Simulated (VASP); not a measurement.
# Bands of Mg₂Ge along high-symmetry lines

Mg₂Ge in the cubic space group Fm3̄m, a = 6.369 Å. The bands below were taken from a PBE calculation by VASP (a plane-wave cutoff of 360 eV and 6 × 6 × 6 k-points). Dots are the computed points. Zero is the top of the valence band.

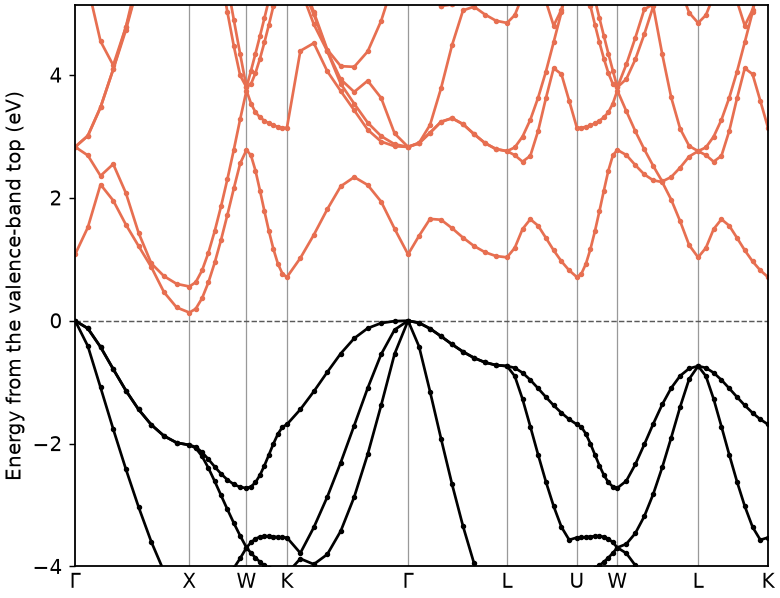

Along this path the valence-band top lies at Γ and the conduction-band bottom at X. The gap between them is 0.13 eV and indirect; the smallest vertical gap is 1.08 eV, at Γ. PBE as a rule gives too small a gap, so the measured one is probably larger. Spin–orbit coupling isn't included.

| point | highest filled (eV) | lowest empty (eV) | difference (eV) |
| --- | --- | --- | --- |
| Γ | 0.00 | 1.08 | 1.08 |
| X | −2.02 | 0.13 | 2.16 |
| W | −2.72 | 2.78 | 5.50 |
| K | −1.69 | 0.71 | 2.40 |
| L | −0.74 | 1.03 | 1.77 |
| U | −1.69 | 0.71 | 2.40 |

The run (VASP, SCF and bands, PBE, Mg2Ge, 3 atoms, k-mesh 6×6×6, cutoff 360 eV) took 13 s on 4 MPI ranks of Intel Xeon Platinum 8559C (Emerald Rapids), shared host.
